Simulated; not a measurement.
**Te2Mo (P-6m2): how far a G0W0 gap depends on its settings**

How well converged is a G0W0 gap of Te2Mo, database structure?

Program: an electronic-structure code. G0W0, plane waves. Spin-unpolarised throughout; all numbers are computed.

### 1 The system as given

The cell was relaxed beforehand with r2SCAN+rVV10.

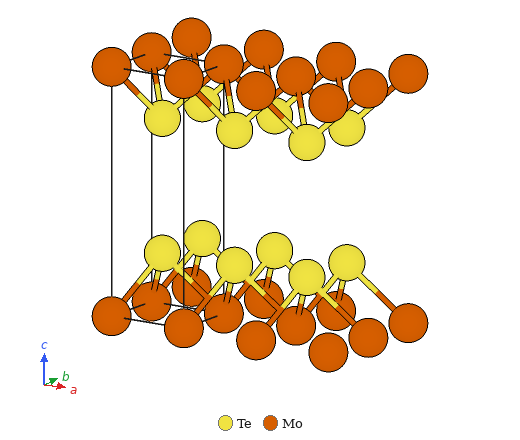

View slightly off an axis; tellurium yellow, molybdenum orange. 3×2×1 cells are drawn.

Structure file:

Space group P-6m2 (No. 187). a = 3.537 Å, b = 3.537 Å, c = 7.827 Å, α = 90.00°, β = 90.00°, γ = 120.00°
```
atom  site  symmetry       x       y       z
  Te    2h       3m.  0.3333  0.6667  0.7705
  Mo    1a      -6m2  0.0000  0.0000  0.0000
```

### 2 137 empty bands, 80 eV

input.yaml

```yaml
crystal:
  lattice:
    - [3.5370942236, 0.0, 0.0]
    - [-1.7685471118, 3.0632134532, 0.0]
    - [0.0, 0.0, 7.8269100272]
  atoms:
    - { symbol: Te, position: [0.3333333333, 0.6666666667, 0.7705209884] }
    - { symbol: Te, position: [0.3333333333, 0.6666666667, 0.2294790116] }
    - { symbol: Mo, position: [0.0, 0.0, 0.0] }
kpoints:
  mp_grid: { grid: [6, 6, 2] }
hamiltonian:
  xc: r2scan
scf:
  occupations: { method: fixed }
gw:
  n_empty_bands: 137
  ecut_chi: 80
  qp_bands: [v2, c2]
  qp_kpoints: band_edges
  screening: { model: contour_deformation }
```

Launch:

```
> dft run input.yaml --threads 2 --pin off --max-ram 3686MiB --backend cpu --events-out ev --progress --plain --runs-dir out
```

Output:

```text
Warning: RAYON_NUM_THREADS=2 ignored (pool sized by the plan → 2); use --threads N
Engine: dft, aarch64-unknown-linux-gnu
Pseudopotentials: kind: paw
Pseudopotential: Te, paw, valence charge 16, recommended cutoff 500 eV (meta_gga), Te.paw
Pseudopotential: Mo, paw, valence charge 14, recommended cutoff 500 eV (meta_gga), Mo.paw
Functional definition: r2SCAN
  parameter k0 = 0.174
  parameter k1 = 0.065
  parameter a1 = 4.9479
  exchange = r2scan_x(k0 = k0, k1 = k1, a1 = a1)
  correlation = r2scan_c
Crystal: 3 atoms, lattice volume = 84.804 Å³
Basis set: ecut = 500 eV, 2177 PW (Γ), exchange–correlation on 108×108×240 points (64 copies of the dense FFT grid, shifted against one another)
Bands: 28, of which v1, the nominal top of the filled ones, is band 23 counted from 1 (22 counted from 0)
Symmetry: 12 space group operations
Space group: P-6m2 (ITA 187), of the structure as read, at distance tolerance 4.4e-5 Å
k-points: 14 of 72 (time reversal used)
Non-local potential: Te, projectors of the file, l = 0: 2, l = 1: 2, l = 2: 2, l = 3: 2
Non-local potential: Mo, projectors of the file, l = 0: 3, l = 1: 2, l = 2: 2, l = 3: 1
PAW form: soft (Blöchl's): semilocal exchange-correlation on the pseudo side does not see the compensation charge
PAW frozen core: Te, regenerated for the run's functional (the file was generated under x = pbe(κ = 0.804, μ = 0.2195149727645171), c = pbe(β = 0.06672455060314922))
PAW frozen core: Mo, regenerated for the run's functional (the file was generated under x = pbe(κ = 0.804, μ = 0.2195149727645171), c = pbe(β = 0.06672455060314922))
PAW one-centre angular grid: Te, 590 points (default); XC on 160 Gauss nodes
PAW one-centre angular grid: Mo, 590 points (default); XC on 160 Gauss nodes
Initial density: superposition of atomic densities (neutral atoms: chi_scale 0, normalization atom), corrected by the library's trained network
Initial wavefunctions: pseudopotential atomic-orbital guess
Functional: x = r2scan, c = r2scan; τ floored in thin density (d = 2e-4 eV/Å³)
SCF iter   1: F=—  HF=-18958.054088 eV  |F-HF|=—  |Δ(HF+E_count)|=         —  Δρ=7.89e-3  dr2=8.77e-2  dr2_τ=1.94e-2  ethr=1.77e-3  ⟨swp⟩=5.1  Hψ=1427  notcnv=0  defer=39
preconditioner: auto → Resta (q_TF=auto, 2.464 Å⁻¹)  ε∞=5.8  [insulator: Δε(μ)=1.120 eV  Ē_g=7.812 eV  n_scr=24 (ndim 8)  ℏωp=17.1 eV  f_vac=0.132  ε∞_Penn≈5.8]
SCF iter   2: F=—  HF=-18958.086130 eV  |F-HF|=—  |Δ(HF+E_count)|=   3.20e-2  Δρ=4.38e-3  dr2=2.40e-2  dr2_τ=5.52e-3  ethr=1.91e-4  ⟨swp⟩=2.3  Hψ=646  notcnv=0  defer=42
SCF iter   3: F=—  HF=-18958.086106 eV  |F-HF|=—  |Δ(HF+E_count)|=   2.44e-5  Δρ=2.60e-3  dr2=2.14e-3  dr2_τ=1.32e-4  ethr=5.21e-5  ⟨swp⟩=2.0  Hψ=443  notcnv=0  defer=42
SCF iter   4: F=—  HF=-18958.089031 eV  |F-HF|=—  |Δ(HF+E_count)|=   2.93e-3  Δρ=2.10e-4  dr2=4.70e-5  dr2_τ=4.21e-6  ethr=4.64e-6  ⟨swp⟩=2.9  Hψ=593  notcnv=0  defer=42
SCF iter   5: F=—  HF=-18958.089063 eV  |F-HF|=—  |Δ(HF+E_count)|=   3.15e-5  Δρ=7.75e-5  dr2=1.04e-5  dr2_τ=1.31e-7  ethr=1.02e-7  ⟨swp⟩=2.0  Hψ=504  notcnv=0  defer=42
SCF iter   6: F=—  HF=-18958.089068 eV  |F-HF|=—  |Δ(HF+E_count)|=   5.21e-6  Δρ=2.34e-5  dr2=1.45e-6  dr2_τ=3.90e-8  ethr=2.25e-8  ⟨swp⟩=2.0  Hψ=504  notcnv=0  defer=42
SCF iter   7: F=-18958.089068 eV  HF=-18958.089068 eV  |F-HF|=3.89e-8  |Δ(HF+E_count)|=   6.22e-7  Δρ=6.54e-6  dr2=4.47e-8  dr2_τ=1.74e-9  ethr=2.17e-10  ⟨swp⟩=8.4  Hψ=1595  notcnv=0
SCF 1 converged in 7 iterations: F = -18958.089068 eV  dr2 = 4.47e-8
NSCF: frozen V_eff on 14 k-points
G₀W₀ screening: q 1/14
G₀W₀ screening: q 2/14 (q-point 11)
G₀W₀ screening: q 3/14 (q-point 12)
G₀W₀ screening: q 4/14 (q-point 3)
G₀W₀ screening: q 5/14 (q-point 4)
G₀W₀ screening: q 6/14 (q-point 5)
G₀W₀ screening: q 7/14 (q-point 6)
G₀W₀ screening: q 8/14 (q-point 9)
G₀W₀ screening: q 9/14 (q-point 10)
G₀W₀ screening: q 10/14 (q-point 7)
G₀W₀ screening: q 11/14 (q-point 8)
G₀W₀ screening: q 12/14 (q-point 13)
G₀W₀ screening: q 13/14 (q-point 14)
G₀W₀ screening: q 14/14 (q-point 2)
G₀W₀ self-energy: k 1/13
G₀W₀ self-energy: k 2/13
G₀W₀ self-energy: k 3/13
G₀W₀ self-energy: k 4/13
G₀W₀ self-energy: k 5/13
G₀W₀ self-energy: k 6/13
G₀W₀ self-energy: k 7/13
G₀W₀ self-energy: k 8/13
G₀W₀ self-energy: k 9/13
G₀W₀ self-energy: k 10/13
G₀W₀ self-energy: k 11/13
G₀W₀ self-energy: k 12/13
G₀W₀ self-energy: k 13/13
SCF converged after 7 iterations
Free energy (F): -18958.089068 eV
Harris-Foulkes:  -18958.089068 eV  (|F-HF|=3.89e-8)
Internal energy: -18958.089068 eV  (E = F + TS)
E sigma→0 (E₀):  -18958.089068 eV
Fermi energy:    10.245089 eV
--- Per-component energies (eV) ---
  E_band       = -700.790430
  E_kinetic    = 802.651448
  E_local      = -4913.310142  (includes V_loc(G=0)·N_el)
  E_nonlocal   = -476.785718
  E_hartree    = 2632.436146
  E_xc         = -409.180121
  E_vxc        = -479.927743  (∫ρ·V_xc dr)
  E_paw        = -12591.184497  (= ΣΔE_a)
  E_vpaw       = -928.900170  (= ΣTr[D̂ρ^β])
  E_aug_tail   = -0.000074  (compensation charges beyond the density's cutoff)
  E_vtau       = 30.608608  (kinetic-family band-sum trace: ∫τ·v_τ [+ j·A + Jᵃ·Aᵃ] dr)
  E_ewald      = -4003.064618
  E_core_change = 0.348507  (= ΣΔE_core)
  E_smearing   = -0.000000  (= −TS)
  E_closure    = 0.000000  (closes the sum)
  Σ components = -18958.089068   (vs F -18958.089068, Δ=0.00e0)
--- Band table (eV; the first three rows and the last of 14) ---
  k-point 0: bands = ["-52.4340", "-27.2211", "-27.2211", "-27.2028", "-27.2028", "-27.1443", "-27.1443", "-27.1301", "-27.1301", "-27.1153", "-27.1040", "-25.8540", "-25.7092", "-25.7092", "-3.0082", "-1.8711", "4.6989", "8.4155", "8.4155", "9.0770", "9.2355", "9.2355", "9.4525", "13.4779", "13.4779", "13.6995", "13.6995", "15.7565"]
  k-point 1: bands = ["-52.4340", "-27.2211", "-27.2211", "-27.2028", "-27.2028", "-27.1442", "-27.1442", "-27.1303", "-27.1303", "-27.1145", "-27.1049", "-25.8540", "-25.7092", "-25.7092", "-2.9347", "-1.9964", "5.2101", "7.7205", "8.4219", "8.4219", "9.2266", "9.2266", "10.0661", "13.3961", "13.3961", "13.7932", "13.7932", "17.0248"]
  k-point 2: bands = ["-52.4316", "-27.2171", "-27.2149", "-27.2097", "-27.1972", "-27.1469", "-27.1457", "-27.1389", "-27.1306", "-27.1131", "-27.1008", "-25.8316", "-25.7467", "-25.7155", "-2.6136", "-1.6027", "5.1075", "7.5976", "7.9526", "8.7254", "8.7716", "9.4459", "9.7137", "12.1759", "12.7573", "12.9816", "13.7719", "16.2405"]
  k-point 13: bands = ["-52.4231", "-27.2333", "-27.2023", "-27.1902", "-27.1894", "-27.1686", "-27.1515", "-27.1364", "-27.1361", "-27.1090", "-27.0914", "-25.8353", "-25.7786", "-25.7561", "-0.5094", "-0.3386", "5.4306", "5.6183", "6.2573", "7.0045", "7.2915", "8.0206", "10.2451", "11.4001", "12.0291", "13.1015", "14.2622", "16.0206"]
--- G₀W₀: contour deformation, 7 samples at zero and on the imaginary axis and 1 off it, 72 q-points, 137 empty bands' worth ---
  eigenvalues of the whole cell's RPA ε∞ on this k-mesh (on a slab, of 1 + 4πα/V) = 5.1433, 16.2460, 16.2460; static W/v taken at q = 0 is 0.088072
  gw.qp_kpoints: band_edges: 13 of 14 stored k-points solved, in 1 pass; an edge of the gap read off the rows below is read off those points alone
    valence top: of the k-points left out ik 0 came nearest to being solved in a further pass, in band 23 (counted from 1, as in the quasiparticle table): it holds the edge there only if its correction is more favourable than any solved in that band by at least 0.787 eV; those differ by 0.328 eV
    conduction bottom: of the k-points left out ik 0 came nearest to being solved in a further pass, in band 24 (counted from 1, as in the quasiparticle table): it holds the edge there only if its correction is more favourable than any solved in that band by at least 2.010 eV; those differ by 0.244 eV
    ik  band        ε_KS         Σx   Σc(E_QP)       V_xc       Z   E_QP_lin       E_QP  E_QP is
     1    22      9.2266   -19.7593     1.1519   -18.8985  0.7310     9.5160     9.5177  root
     1    23     10.0661   -18.7498     0.7640   -18.1959  0.7236    10.2754    10.2762  root
     1    24     13.3961   -12.5005    -3.8369   -16.7190  0.7307    13.7841    13.7777  root
     1    25     13.3961   -12.5005    -3.8369   -16.7190  0.7307    13.7841    13.7777  root
     2    22      9.4459   -18.1160     1.0680   -17.2232  0.7154     9.6202     9.6210  root
     2    23      9.7137   -16.3819     1.4114   -14.8762  0.7625     9.6192     9.6194  root
     2    24     12.1759   -12.3477    -3.7204   -16.4049  0.7348    12.5168    12.5126  root
     2    25     12.7573   -13.5695    -3.8739   -17.9137  0.7390    13.2354    13.2276  root
     3    22      9.0140   -16.6569     1.4943   -15.1255  0.7477     8.9768     8.9769  root
     3    23      9.8404   -18.7943     0.8894   -18.1176  0.7223    10.0522    10.0531  root
     3    24     12.4683   -13.2175    -3.7541   -17.4208  0.7458    12.9235    12.9175  root
     3    25     12.5622   -13.2164    -3.9526   -17.5494  0.7141    12.9494    12.9426  root
     4    22      9.1215   -17.7656     1.2112   -16.7054  0.7088     9.2717     9.2725  root
     4    23      9.4065   -18.0473     1.3314   -16.8267  0.7339     9.5169     9.5172  root
     4    24     11.6124   -13.3252    -3.7910   -17.5451  0.7254    12.0467    12.0413  root
     4    25     12.0259   -14.3700    -3.7135   -18.5517  0.7210    12.5018    12.4941  root
     5    22      9.3023   -17.9597     1.1376   -16.9748  0.7160     9.4542     9.4549  root
     5    23      9.4382   -18.1482     1.3161   -16.9509  0.7337     9.5567     9.5570  root
     5    24     12.0328   -14.3781    -4.0520   -18.9080  0.7097    12.5204    12.5107  root
     5    25     12.0813   -14.4135    -3.7156   -18.5952  0.7204    12.5553    12.5472  root
     6    22      9.2854   -16.7020     1.1502   -15.5902  0.7269     9.3238     9.3238  root
     6    23      9.7643   -16.7879     1.2337   -15.5567  0.7563     9.7668     9.7668  root
     6    24     11.7158   -15.9694    -3.9053   -20.4553  0.7072    12.3074    12.2964  root
     6    25     11.9889   -14.4432    -4.2343   -19.1644  0.7038    12.4859    12.4758  root
     7    22      9.5745   -16.8372     1.0529   -15.8152  0.7371     9.6054     9.6054  root
     7    23      9.8254   -16.9335     1.2210   -15.7244  0.7565     9.8374     9.8374  root
     7    24     11.7306   -15.9392    -3.8977   -20.4139  0.7075    12.3186    12.3077  root
     7    25     12.1602   -15.3232    -4.4147   -20.2550  0.6922    12.6914    12.6773  root
     8    22      9.5209   -18.9910     1.1287   -18.0853  0.7133     9.7426     9.7439  root
     8    23      9.6154   -16.9174     1.4851   -15.3769  0.7583     9.5599     9.5600  root
     8    24     11.4345   -12.5759    -3.4540   -16.3997  0.7398    11.8076    11.8043  root
     8    25     12.0922   -14.0648    -3.9652   -18.4830  0.7156    12.5534    12.5453  root
     9    22      8.9951   -16.2964     1.6581   -14.5385  0.7502     8.8950     8.8953  root
     9    23      9.6437   -19.2080     1.0766   -18.3656  0.7162     9.8766     9.8778  root
     9    24     11.8492   -13.4851    -3.6450   -17.5566  0.7292    12.2811    12.2756  root
     9    25     12.1795   -13.3907    -3.7884   -17.6564  0.7457    12.6629    12.6567  root
    10    22      8.8896   -17.9446     1.7549   -16.2208  0.7351     8.9208     8.9208  root
    10    23      9.8360   -17.9581     0.8027   -17.3172  0.7246     9.9973     9.9978  root
    10    24     11.6338   -14.2002    -3.7112   -18.3732  0.7201    12.1018    12.0955  root
    10    25     12.0500   -15.3289    -4.2612   -20.1211  0.7007    12.5932    12.5811  root
    11    22      8.3093   -16.9923     2.0122   -14.9334  0.7234     8.2627     8.2628  root
    11    23      9.9246   -18.2735     0.7799   -17.6754  0.7246    10.1058    10.1064  root
    11    24     11.8648   -15.4899    -3.9576   -19.9760  0.7056    12.4037    12.3933  root
    11    25     12.2300   -14.7675    -4.2075   -19.4560  0.7024    12.7222    12.7109  root
    12    22      8.6092   -18.7912     1.9017   -16.9861  0.7211     8.7054     8.7057  root
    12    23     10.1746   -18.2312     0.4266   -18.0127  0.7208    10.3820    10.3827  root
    12    24     11.3808   -15.4222    -3.6535   -19.6054  0.7139    11.9180    11.9105  root
    12    25     12.4194   -13.3904    -3.9400   -17.8405  0.7350    12.9380    12.9294  root
    13    22      8.0206   -17.9354     2.2206   -15.7426  0.6999     8.0484     8.0485  root
    13    23     10.2451   -18.5550     0.4118   -18.3715  0.7202    10.4726    10.4734  root
    13    24     11.4001   -15.4279    -3.6526   -19.6063  0.7141    11.9334    11.9259  root
    13    25     12.0291   -12.4059    -3.7064   -16.5550  0.7464    12.4768    12.4718  root
```

Run time: 92 s. Hardware: 2 threads of Arm Neoverse V2, shared host; peak memory 0.66 GiB.

On its 6×6×2 mesh the gap goes from 1.14 eV (r2SCAN) to 1.33 eV, a shift of +0.19 eV, with 137 empty bands and a screening cutoff of 80 eV. The renormalisation factors Z of the two edge bands lie between 0.71 and 0.76.

### 3 318 empty bands, 140 eV

Changes to input.yaml since step 2:

```diff
@@ -16,4 +16,4 @@
 gw:
-  n_empty_bands: 137
-  ecut_chi: 80
+  n_empty_bands: 318
+  ecut_chi: 140
   qp_bands: [v2, c2]
```

Launch:

```
> dft run input.yaml --threads 2 --pin off --max-ram 3686MiB --backend cpu --events-out ev --progress --plain --runs-dir out
```

Output (excerpt; [...] marks lines left out):

```text
Warning: RAYON_NUM_THREADS=2 ignored (pool sized by the plan → 2); use --threads N
[...]
Pseudopotentials: kind: paw
Pseudopotential: Te, paw, valence charge 16, recommended cutoff 500 eV (meta_gga), Te.paw
Pseudopotential: Mo, paw, valence charge 14, recommended cutoff 500 eV (meta_gga), Mo.paw
Functional definition: r2SCAN
[...]
Crystal: 3 atoms, lattice volume = 84.804 Å³
Basis set: ecut = 500 eV, 2177 PW (Γ), exchange–correlation on 108×108×240 points (64 copies of the dense FFT grid, shifted against one another)
Bands: 28, of which v1, the nominal top of the filled ones, is band 23 counted from 1 (22 counted from 0)
Symmetry: 12 space group operations
Space group: P-6m2 (ITA 187), of the structure as read, at distance tolerance 4.4e-5 Å
k-points: 14 of 72 (time reversal used)
[...]
    11    22      8.3093   -16.9923     1.7937   -14.9334  0.7231     8.0410     8.0443  root
    11    23      9.9246   -18.2735     0.5479   -17.6754  0.7207     9.8743     9.8744  root
    11    24     11.8648   -15.4899    -4.1996   -19.9760  0.6990    12.1541    12.1513  root
    11    25     12.2300   -14.7675    -4.4409   -19.4560  0.6965    12.4804    12.4776  root
    12    22      8.6092   -18.7912     1.6499   -16.9861  0.7200     8.4533     8.4539  root
    12    23     10.1746   -18.2312     0.2016   -18.0127  0.7165    10.1577    10.1577  root
    12    24     11.3808   -15.4222    -3.8884   -19.6054  0.7076    11.6777    11.6756  root
    12    25     12.4194   -13.3904    -4.1630   -17.8405  0.7324    12.7089    12.7065  root
    13    22      8.0206   -17.9354     2.0000   -15.7426  0.6998     7.8258     7.8278  root
    13    23     10.2451   -18.5550     0.1798   -18.3715  0.7158    10.2414    10.2414  root
    13    24     11.4001   -15.4279    -3.8884   -19.6063  0.7079    11.6922    11.6902  root
    13    25     12.0291   -12.4059    -3.9102   -16.5550  0.7440    12.2693    12.2679  root
```

Wall time 8.9 min (2 threads of Arm Neoverse V2, shared host); peak memory 1.2 GiB.

With 318 empty bands and 140 eV for the screening, the 6×6×2 mesh shows 1.14 eV for r2SCAN and 1.35 eV for the quasiparticles (+0.21 eV). The renormalisation factors Z of the two edge bands lie between 0.70 and 0.76.

### 4 586 empty bands, 210 eV

Changes to input.yaml since step 3:

```diff
@@ -16,4 +16,4 @@
 gw:
-  n_empty_bands: 318
-  ecut_chi: 140
+  n_empty_bands: 586
+  ecut_chi: 210
   qp_bands: [v2, c2]
```

Launch:

```
> dft run input.yaml --threads 2 --pin off --max-ram 3686MiB --backend cpu --events-out ev --progress --plain --runs-dir out
```

Output:

```text
Warning: RAYON_NUM_THREADS=2 ignored (pool sized by the plan → 2); use --threads N
Engine: dft, aarch64-unknown-linux-gnu
Pseudopotentials: kind: paw
Pseudopotential: Te, paw, valence charge 16, recommended cutoff 500 eV (meta_gga), Te.paw
Pseudopotential: Mo, paw, valence charge 14, recommended cutoff 500 eV (meta_gga), Mo.paw
Functional definition: r2SCAN
  parameter k0 = 0.174
  parameter k1 = 0.065
  parameter a1 = 4.9479
  exchange = r2scan_x(k0 = k0, k1 = k1, a1 = a1)
  correlation = r2scan_c
Crystal: 3 atoms, lattice volume = 84.804 Å³
Basis set: ecut = 500 eV, 2177 PW (Γ), exchange–correlation on 108×108×240 points (64 copies of the dense FFT grid, shifted against one another)
Bands: 28, of which v1, the nominal top of the filled ones, is band 23 counted from 1 (22 counted from 0)
Symmetry: 12 space group operations
Space group: P-6m2 (ITA 187), of the structure as read, at distance tolerance 4.4e-5 Å
k-points: 14 of 72 (time reversal used)
Non-local potential: Te, projectors of the file, l = 0: 2, l = 1: 2, l = 2: 2, l = 3: 2
Non-local potential: Mo, projectors of the file, l = 0: 3, l = 1: 2, l = 2: 2, l = 3: 1
PAW form: soft (Blöchl's): semilocal exchange-correlation on the pseudo side does not see the compensation charge
PAW frozen core: Te, regenerated for the run's functional (the file was generated under x = pbe(κ = 0.804, μ = 0.2195149727645171), c = pbe(β = 0.06672455060314922))
PAW frozen core: Mo, regenerated for the run's functional (the file was generated under x = pbe(κ = 0.804, μ = 0.2195149727645171), c = pbe(β = 0.06672455060314922))
PAW one-centre angular grid: Te, 590 points (default); XC on 160 Gauss nodes
PAW one-centre angular grid: Mo, 590 points (default); XC on 160 Gauss nodes
Initial density: superposition of atomic densities (neutral atoms: chi_scale 0, normalization atom), corrected by the library's trained network
Initial wavefunctions: pseudopotential atomic-orbital guess
Functional: x = r2scan, c = r2scan; τ floored in thin density (d = 2e-4 eV/Å³)
SCF iter   1: F=—  HF=-18958.054088 eV  |F-HF|=—  |Δ(HF+E_count)|=         —  Δρ=7.89e-3  dr2=8.77e-2  dr2_τ=1.94e-2  ethr=1.77e-3  ⟨swp⟩=5.1  Hψ=1427  notcnv=0  defer=39
preconditioner: auto → Resta (q_TF=auto, 2.464 Å⁻¹)  ε∞=5.8  [insulator: Δε(μ)=1.120 eV  Ē_g=7.812 eV  n_scr=24 (ndim 8)  ℏωp=17.1 eV  f_vac=0.132  ε∞_Penn≈5.8]
SCF iter   2: F=—  HF=-18958.086130 eV  |F-HF|=—  |Δ(HF+E_count)|=   3.20e-2  Δρ=4.38e-3  dr2=2.40e-2  dr2_τ=5.52e-3  ethr=1.91e-4  ⟨swp⟩=2.3  Hψ=646  notcnv=0  defer=42
SCF iter   3: F=—  HF=-18958.086106 eV  |F-HF|=—  |Δ(HF+E_count)|=   2.44e-5  Δρ=2.60e-3  dr2=2.14e-3  dr2_τ=1.32e-4  ethr=5.21e-5  ⟨swp⟩=2.0  Hψ=443  notcnv=0  defer=42
SCF iter   4: F=—  HF=-18958.089031 eV  |F-HF|=—  |Δ(HF+E_count)|=   2.93e-3  Δρ=2.10e-4  dr2=4.70e-5  dr2_τ=4.21e-6  ethr=4.64e-6  ⟨swp⟩=2.9  Hψ=593  notcnv=0  defer=42
SCF iter   5: F=—  HF=-18958.089063 eV  |F-HF|=—  |Δ(HF+E_count)|=   3.15e-5  Δρ=7.75e-5  dr2=1.04e-5  dr2_τ=1.31e-7  ethr=1.02e-7  ⟨swp⟩=2.0  Hψ=504  notcnv=0  defer=42
SCF iter   6: F=—  HF=-18958.089068 eV  |F-HF|=—  |Δ(HF+E_count)|=   5.21e-6  Δρ=2.34e-5  dr2=1.45e-6  dr2_τ=3.90e-8  ethr=2.25e-8  ⟨swp⟩=2.0  Hψ=504  notcnv=0  defer=42
SCF iter   7: F=-18958.089068 eV  HF=-18958.089068 eV  |F-HF|=3.89e-8  |Δ(HF+E_count)|=   6.22e-7  Δρ=6.54e-6  dr2=4.47e-8  dr2_τ=1.74e-9  ethr=2.17e-10  ⟨swp⟩=8.4  Hψ=1595  notcnv=0
SCF 1 converged in 7 iterations: F = -18958.089068 eV  dr2 = 4.47e-8
NSCF: frozen V_eff on 14 k-points
G₀W₀ screening: q 1/14
G₀W₀ screening: q 2/14 (q-point 11)
G₀W₀ screening: q 3/14 (q-point 12)
G₀W₀ screening: q 4/14 (q-point 3)
G₀W₀ screening: q 5/14 (q-point 4)
G₀W₀ screening: q 6/14 (q-point 5)
G₀W₀ screening: q 7/14 (q-point 6)
G₀W₀ screening: q 8/14 (q-point 9)
```

It took 31 min on 2 threads of Arm Neoverse V2, shared host.

The run was cut off at its time limit, and its values are not used.

(Continued in part 2 of 2.)
